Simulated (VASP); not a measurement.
# CrSiTe3: the band gap up a ladder of functionals, part 4 of 6

Which functional reproduces the measured band gap of CrSiTe3, and what does it cost? The start is a computed cell from the Materials Project.

VASP 6.6.1, plane waves and PAW; the level of theory is named at each step.

Still holding for the runs below: The magnetic state follows from one typed start and may not be the lowest. Spin-orbit coupling is off here; with elements this heavy it splits and shifts levels by tenths of an eV or more. The valence top and the conduction bottom belong to opposite spins.

So far, least gap on mesh and path (eV): step 2 (bands, level LDA, k 3×3×3) 0.459; step 3 (bands, level PBEsol, k 3×3×3) 0.517; step 4 (bands, level r2SCAN, k 3×3×3) 0.684.

### 6. Bands with BLYP, k 3×3×3

This step: BLYP, spin-polarised from a ferromagnetic start; plane waves and PAW (Cr_pv, Si, Te) (VASP 6.6.1).

BLYP comes from molecular chemistry and underbinds dense solids.

Input file INCAR:

```
SYSTEM = CrSiTe3
PREC = Accurate
ENCUT = 400
EDIFF = 1E-06
NELM = 100
ISMEAR = 0
SIGMA = 0.02
LREAL = .FALSE.
ALGO = Normal
GGA = B5
ALDAX = 1
AGGAX = 1
AGGAC = 1
ALDAC = 0
NBANDS = 67
ISPIN = 2
MAGMOM = 3 3 0 0 0 0 0 0 0 0
LASPH = .TRUE.
LMAXMIX = 4
LORBIT = 11
LWAVE = .FALSE.
LCHARG = .FALSE.
KPAR = 2
NCORE = 4
```

Input file POSCAR:

```
CrSiTe3
1.0
    3.4152614328      1.9718021076      7.2576780084
   -3.4152614328      1.9718021076      7.2576780084
    0.0000000000     -3.9436042152      7.2576780084
Cr Si Te
2 2 6
Direct
    0.6661873000      0.6661873000      0.6661873000
    0.3338127000      0.3338127000      0.3338127000
    0.0522024200      0.0522024200      0.0522024200
    0.9477975800      0.9477975800      0.9477975800
    0.7211835100      0.0776504400      0.4397477900
    0.4397477900      0.7211835100      0.0776504400
    0.0776504400      0.4397477900      0.7211835100
    0.9223495600      0.5602522100      0.2788164900
    0.5602522100      0.2788164900      0.9223495600
    0.2788164900      0.9223495600      0.5602522100
```

Input file KPOINTS:

```
Automatic mesh
0
Gamma
3 3 3
0 0 0
```

Input file KPOINTS_OPT:

```
Line mode
12
Line-mode
Reciprocal
  0.00000000   0.00000000   0.00000000 GAMMA
  0.50000000   0.00000000   0.00000000 L

  0.50000000   0.00000000   0.00000000 L
  0.50000000   0.21587515  -0.21587515 B1

  0.78412485   0.50000000   0.21587515 B
  0.50000000   0.50000000   0.50000000 Z

  0.50000000   0.50000000   0.50000000 Z
  0.00000000   0.00000000   0.00000000 GAMMA

  0.00000000   0.00000000   0.00000000 GAMMA
  0.35793758   0.00000000  -0.35793758 X

  0.64206242   0.35793758   0.00000000 Q
  0.50000000   0.50000000   0.00000000 F

  0.50000000   0.50000000   0.00000000 F
  0.64206242   0.64206242   0.21587515 P1

  0.64206242   0.64206242   0.21587515 P1
  0.50000000   0.50000000   0.50000000 Z

  0.50000000   0.00000000   0.00000000 L
  0.78412485   0.35793758   0.35793758 P
```

Potentials, in the order of the species: Cr_pv, Si and Te (PBE family, release 64).

Command:

```bash
$ mpirun -np 8 vasp_std
```

Output:

```text
[banner, memory and clock lines left out]
running    8 mpi-ranks, on    1 nodes
[...]
[... a notice as in an earlier step ...]

 LDA part: xc-table for (Slater(with rela. corr.)+VWN5), standard interpolation
 POSCAR, INCAR and KPOINTS ok, starting setup
[...]
entering main loop
       N       E                     dE             d eps       ncg     rms          rms(c)
DAV:   1     0.377802755919E+03    0.37780E+03   -0.25255E+04  1784   0.709E+02
DAV:   2    -0.166887915295E+02   -0.39449E+03   -0.36868E+03  1794   0.184E+02
DAV:   3    -0.445515903297E+02   -0.27863E+02   -0.27352E+02  1943   0.513E+01
DAV:   4    -0.452020792598E+02   -0.65049E+00   -0.64961E+00  1928   0.761E+00
[...]
DAV:  15    -0.433860355813E+02   -0.21991E-04   -0.24925E-05  1821   0.182E-02    0.164E-02
DAV:  16    -0.433860381874E+02   -0.26061E-05   -0.32816E-06  1888   0.615E-03    0.776E-03
DAV:  17    -0.433860391608E+02   -0.97338E-06   -0.96435E-07  1376   0.407E-03
   1 F= -.43386039E+02 E0= -.43386039E+02  d E =-.329103E-12  mag=     6.0000
 Start KPOINTS_OPT (optional k-point list driver)
k-point batch [1-6\108]
       N       E                     dE             ncg
DAV:   1     0.159085374652E+03   -0.14654E+04     1784
DAV:   2    -0.213187787253E+04   -0.22910E+04     1823
DAV:   3    -0.228172287418E+04   -0.14985E+03     1930
DAV:   4    -0.228511146530E+04   -0.33886E+01     1960
DAV:   5    -0.228527868415E+04   -0.16722E+00     2536
DAV:   6    -0.228528032580E+04   -0.16416E-02     1912
DAV:   7    -0.228528037280E+04   -0.47001E-04     2293
DAV:   8    -0.228528037374E+04   -0.94275E-06     1664
[...]
k-point batch [103-108\108]
       N       E                     dE             ncg
DAV:   1     0.195856653279E+03   -0.66831E+04     1792
DAV:   2    -0.213068099335E+04   -0.23265E+04     1831
DAV:   3    -0.229031585663E+04   -0.15963E+03     1936
DAV:   4    -0.229404688906E+04   -0.37310E+01     1920
DAV:   5    -0.229423395318E+04   -0.18706E+00     2493
DAV:   6    -0.229423565177E+04   -0.16986E-02     1920
DAV:   7    -0.229423569821E+04   -0.46443E-04     2234
DAV:   8    -0.229423569908E+04   -0.86770E-06     1696
```

The job ended after 4 min (8 MPI ranks of Intel Xeon 6975P-C (Granite Rapids), shared host; peak memory 2.6 GiB).

From OUTCAR (step 6):

```text
  Total        7.5866279      7.5866279      5.1268253      0.0000003      0.0000000      0.0000000
  in kB       41.4498670     41.4498670     28.0106298      0.0000019      0.0000000      0.0000000
  external PRESSURE =      36.9701213 kB  Pullay stress =       0.0000000 kB

 POSITION                                       TOTAL-FORCE (eV/Angst)
 -----------------------------------------------------------------------------------
      0.00000      0.00000     14.50492         0.000000      0.000000     -0.011497
      0.00000      0.00000      7.26812         0.000000      0.000000      0.011497
      0.00000      0.00000      1.13661         0.000000      0.000000      0.039519
      0.00000      0.00000     20.63643         0.000000      0.000000     -0.039519
      2.19783     -0.15905      8.98923        -0.129646     -0.194081      0.214434
     -0.96118      1.98290      8.98923         0.232902     -0.015237      0.214434
     -1.23666     -1.82386      8.98923        -0.103256      0.209318      0.214434
      1.23666      1.82386     12.78381         0.103256     -0.209318     -0.214434
      0.96118     -1.98290     12.78381        -0.232902      0.015237     -0.214434
     -2.19783      0.15905     12.78381         0.129646      0.194081     -0.214434
 -----------------------------------------------------------------------------------
    total drift:                               -0.000000      0.000000      0.000000

  FREE ENERGIE OF THE ION-ELECTRON SYSTEM (eV)
  ---------------------------------------------------
  free  energy   TOTEN  =       -43.3860391608 eV

  energy  without entropy=      -43.3860391608  energy(sigma->0) =      -43.38603916

 magnetization (x)
# of ion       s       p       d       tot
------------------------------------------
    1        0.030   0.028   2.967   3.025
    2        0.030   0.028   2.967   3.025
    3        0.003   0.026   0.000   0.028
    4        0.003   0.026   0.000   0.028
    5       -0.001  -0.078   0.004  -0.074
    6       -0.001  -0.078   0.004  -0.074
    7       -0.001  -0.078   0.004  -0.074
    8       -0.001  -0.078   0.004  -0.074
    9       -0.001  -0.078   0.004  -0.074
   10       -0.001  -0.078   0.004  -0.074
--------------------------------------------------
tot          0.063  -0.362   5.960   5.660

[... 2 parts as in an earlier step ...]

[... 1 further part left out ...]
[key lines of the parts left out:]
E-fermi :   5.5277
```

At this level the cell is under a pressure of 3.7 GPa, so at these settings it is away from equilibrium.

Spin up. The electronic bands at the labelled points (eV, zero at the valence-band top; v1 is the highest filled band, c1 the lowest empty one):

| point | v4 | v3 | v2 | v1 | c1 | c2 | c3 | c4 |
| --- | --- | --- | --- | --- | --- | --- | --- | --- |
| Γ | -0.89 | -0.41 | 0.00 | 0.00 | 1.15 | 1.15 | 1.72 | 1.72 |
| L | -0.81 | -0.76 | -0.64 | -0.30 | 0.81 | 1.28 | 1.33 | 1.47 |
| B1 | -0.87 | -0.76 | -0.57 | -0.40 | 0.88 | 1.12 | 1.44 | 1.68 |
| jump to B | -0.87 | -0.76 | -0.57 | -0.40 | 0.88 | 1.12 | 1.44 | 1.68 |
| Z | -0.98 | -0.53 | -0.01 | -0.01 | 0.91 | 0.91 | 1.72 | 1.72 |
| Γ | -0.89 | -0.41 | 0.00 | 0.00 | 1.15 | 1.15 | 1.72 | 1.72 |
| X | -0.85 | -0.75 | -0.60 | -0.41 | 0.90 | 1.25 | 1.32 | 1.75 |
| jump to Q | -0.85 | -0.75 | -0.60 | -0.41 | 0.90 | 1.25 | 1.32 | 1.75 |
| F | -0.87 | -0.75 | -0.57 | -0.51 | 0.76 | 1.12 | 1.49 | 1.53 |
| P1 | -0.82 | -0.71 | -0.57 | -0.46 | 0.82 | 1.01 | 1.44 | 1.53 |
| Z | -0.98 | -0.53 | -0.01 | -0.01 | 0.91 | 0.91 | 1.72 | 1.72 |
| jump to L | -0.81 | -0.76 | -0.64 | -0.30 | 0.81 | 1.28 | 1.33 | 1.47 |
| P | -0.82 | -0.71 | -0.57 | -0.46 | 0.82 | 1.01 | 1.44 | 1.53 |

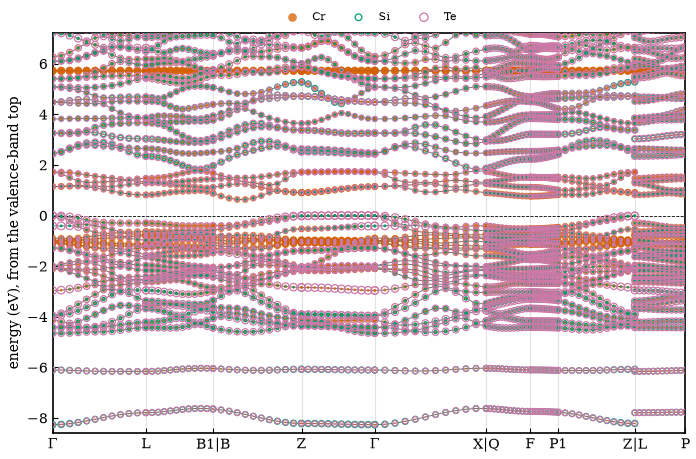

Electronic bands along the path; dots are coloured as in the legend, and their area grows with the weight.

The gap is 0.57 eV, between states of opposite spin. Against LDA that is +0.11 eV; this run took 1.4 times the core time.

### 7. Starting orbitals for the hybrid

This step: PBEsol, spin-polarised from a ferromagnetic start; plane waves and PAW (Cr_pv, Si, Te) (VASP 6.6.1).

A hybrid converges badly from random orbitals, so a cheap semilocal run writes a WAVECAR on the same mesh first.

Input file INCAR:

```
SYSTEM = CrSiTe3
PREC = Accurate
ENCUT = 400
EDIFF = 1E-05
NELM = 100
ISMEAR = 0
SIGMA = 0.02
LREAL = .FALSE.
ALGO = Normal
GGA = PS
NBANDS = 53
ISPIN = 2
MAGMOM = 3 3 0 0 0 0 0 0 0 0
LASPH = .TRUE.
LMAXMIX = 4
LORBIT = 11
LWAVE = .TRUE.
LCHARG = .FALSE.
KPAR = 2
NCORE = 4
```

POSCAR is that of step 6.

KPOINTS is that of step 6.

Command:

```bash
$ mpirun -np 8 vasp_std
```

Output:

```text
[... set-up lines as in an earlier step ...]
 entering main loop
       N       E                     dE             d eps       ncg     rms          rms(c)
DAV:   1     0.363119741955E+03    0.36312E+03   -0.26052E+04  1456   0.899E+02
DAV:   2    -0.262127634402E+02   -0.38933E+03   -0.36733E+03  1420   0.218E+02
DAV:   3    -0.560657392264E+02   -0.29853E+02   -0.29152E+02  1592   0.597E+01
DAV:   4    -0.569252865884E+02   -0.85955E+00   -0.85690E+00  1584   0.102E+01
DAV:   5    -0.569510569106E+02   -0.25770E-01   -0.25768E-01  1796   0.171E+00    0.214E+01
DAV:   6    -0.640467717412E+02   -0.70957E+01   -0.31161E+01  1497   0.394E+01    0.420E+01
DAV:   7    -0.539611231997E+02    0.10086E+02   -0.37978E+01  1513   0.503E+01    0.131E+01
DAV:   8    -0.543551410901E+02   -0.39402E+00   -0.42156E+00  1392   0.690E+00    0.655E+00
DAV:   9    -0.542016832497E+02    0.15346E+00   -0.57169E-01  1398   0.428E+00    0.264E+00
DAV:  10    -0.542233529829E+02   -0.21670E-01   -0.10368E-01  1475   0.117E+00    0.138E+00
DAV:  11    -0.542275942455E+02   -0.42413E-02   -0.10030E-02  1518   0.453E-01    0.566E-01
DAV:  12    -0.542300092711E+02   -0.24150E-02   -0.39876E-03  1475   0.346E-01    0.274E-01
DAV:  13    -0.542302197790E+02   -0.21051E-03   -0.74547E-04  1672   0.931E-02    0.162E-01
DAV:  14    -0.542302369308E+02   -0.17152E-04   -0.11451E-04  1576   0.476E-02    0.637E-02
DAV:  15    -0.542302477397E+02   -0.10809E-04   -0.39790E-05  1307   0.254E-02    0.274E-02
DAV:  16    -0.542302518298E+02   -0.40901E-05   -0.16659E-05  1091   0.174E-02
   1 F= -.54230252E+02 E0= -.54230252E+02  d E =-.108100E-42  mag=     6.0001
 writing wavefunctions
```

Run time: 25 s. Hardware: 8 MPI ranks; peak memory 2.1 GiB; 3.2 min of CPU time.

From OUTCAR (step 7):

```text
   k-points           NKPTS =      6   k-points in BZ     NKDIM =      6   number of bands    NBANDS=     53

   NELECT =      68.0000    total number of electrons

 E-fermi :   5.1014

 spin component 1
 k-point     1 :       0.0000    0.0000    0.0000
  band No.  band energies     occupation
    ...
     33       3.9377      1.00000
     34       4.0482      1.00000
     35       4.4949      1.00000
     36       4.9104      1.00000
     37       4.9104      1.00000
     38       5.9467      0.00000
     39       5.9467      0.00000
     40       6.5862      0.00000
     41       6.5862      0.00000
     42       7.2747      0.00000
    ...

 k-point     2 :       0.3333   -0.0000    0.0000
  band No.  band energies     occupation
    ...
     33       4.0628      1.00000
     34       4.1104      1.00000
     35       4.2432      1.00000
     36       4.3206      1.00000
     37       4.6218      1.00000
     38       5.7471      0.00000
     39       5.9866      0.00000
     40       6.1864      0.00000
     41       6.3096      0.00000
     42       7.5717      0.00000
    ...

  Total       -3.6952279     -3.6952279     -3.7144870      0.0000001      0.0000000      0.0000000
  in kB      -20.1890359    -20.1890359    -20.2942592      0.0000005      0.0000000      0.0000000
  external PRESSURE =     -20.2241103 kB  Pullay stress =       0.0000000 kB

 POSITION                                       TOTAL-FORCE (eV/Angst)
 -----------------------------------------------------------------------------------
      0.00000      0.00000     14.50492         0.000000     -0.000000     -0.006531
      0.00000      0.00000      7.26812         0.000000     -0.000000      0.006531
      0.00000      0.00000      1.13661         0.000000     -0.000000      0.024370
      0.00000      0.00000     20.63643         0.000000     -0.000000     -0.024370
      2.19783     -0.15905      8.98923        -0.130016     -0.205401     -0.225397
     -0.96118      1.98290      8.98923         0.242890     -0.009897     -0.225397
     -1.23666     -1.82386      8.98923        -0.112874      0.215297     -0.225397
      1.23666      1.82386     12.78381         0.112874     -0.215297      0.225397
      0.96118     -1.98290     12.78381        -0.242890      0.009897      0.225397
     -2.19783      0.15905     12.78381         0.130016      0.205401      0.225397
 -----------------------------------------------------------------------------------
    total drift:                               -0.000000      0.000000      0.000000

  FREE ENERGIE OF THE ION-ELECTRON SYSTEM (eV)
  ---------------------------------------------------
  free  energy   TOTEN  =       -54.2302518298 eV

  energy  without entropy=      -54.2302518298  energy(sigma->0) =      -54.23025183

[... 8 parts as in an earlier step ...]

[... 14 further parts left out ...]
```

The gap is read on the k-mesh alone, so it is an upper bound where the band edges lie off the mesh.

This step gave:

```yaml
scf_cycles: 16
bands: 53
free_energy_toten: -54.2303 eV
fermi_energy: 5.101 eV
pressure: -2.022 GPa
moment_of_the_cell_from_the_last_line_of_the_log: 6.000 μB
valence_top_at_k: 0, 0, 0
conduction_bottom_at_k: -0.3333, 0.3333, 0
least_direct_gap_at_k: 0.3333, 0.3333, 0.3333
gap_on_the_k_mesh: 0.5868 eV
least_direct_gap_on_the_k_mesh: 0.8567 eV
```

Spin moment in the PAW sphere by atom:

| atom | spin moment in the PAW sphere (μB) |
| --- | --- |
| Cr1 | 3.09 |
| Cr2 | 3.09 |
| Si3 | 0.03 |
| Si4 | 0.03 |
| Te5 | -0.09 |
| Te6 | -0.09 |
| Te7 | -0.09 |
| Te8 | -0.09 |
| Te9 | -0.09 |
| Te10 | -0.09 |

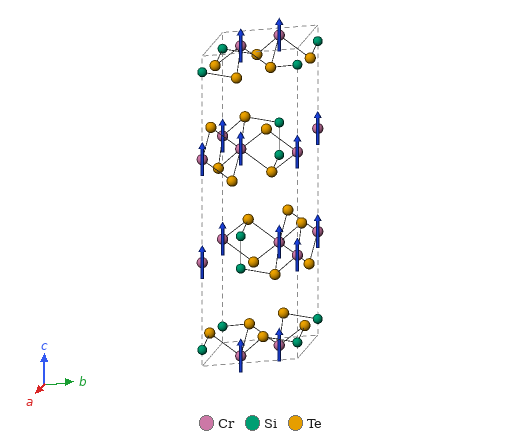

Spin moment in the PAW sphere as arrows, the longest 3.09 μB. Up and down stand for the sign. Arrows give size and sign along the axis of quantisation, drawn up and down the page. Bonds to atoms that aren't drawn are left out. Some periodic images of atoms are drawn too.

Force by atom:

| atom | x (eV/Å) | y (eV/Å) | z (eV/Å) | size |
| --- | --- | --- | --- | --- |
| Cr1 | 0.000 | 0.000 | -0.007 | 0.007 |
| Cr2 | 0.000 | 0.000 | 0.007 | 0.007 |
| Si3 | 0.000 | 0.000 | 0.024 | 0.024 |
| Si4 | 0.000 | 0.000 | -0.024 | 0.024 |
| Te5 | -0.130 | -0.205 | -0.225 | 0.332 |
| Te6 | 0.243 | -0.010 | -0.225 | 0.332 |
| Te7 | -0.113 | 0.215 | -0.225 | 0.332 |
| Te8 | 0.113 | -0.215 | 0.225 | 0.332 |
| Te9 | -0.243 | 0.010 | 0.225 | 0.332 |
| Te10 | 0.130 | 0.205 | 0.225 | 0.332 |

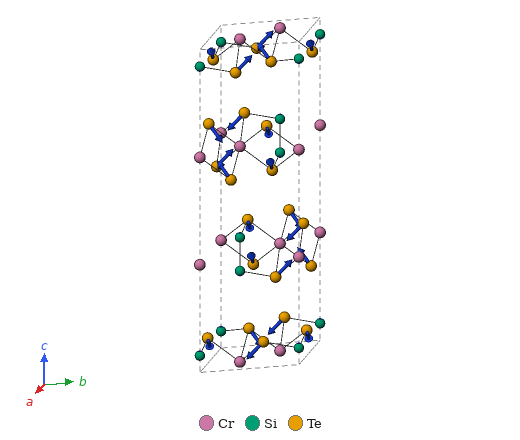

Force as arrows, the longest 0.332 eV/Å. Bonds to atoms that aren't drawn are left out. Some periodic images of atoms are drawn too.

(Continued in part 5 of 6.)

[Lines on the potential files, build, host, timing and source positions are cut from VASP's logs without a mark.]

[Logs are printed without paths, hosts, clocks, repeated set-up lines and the standing remarks that a program may print on its own settings, such as how far it seeks lower states.]

[Hosts, paths, dates, database ids (printed as entryN), source tags and the programs' standing remarks are cut or masked in the printed files.]

[A measured line is paired with the nearest computed mode of its activity, which favours agreement.]

[In band tables of VASP the shares of atoms and orbitals are scaled to a sum of 1 inside the atoms' spheres.]
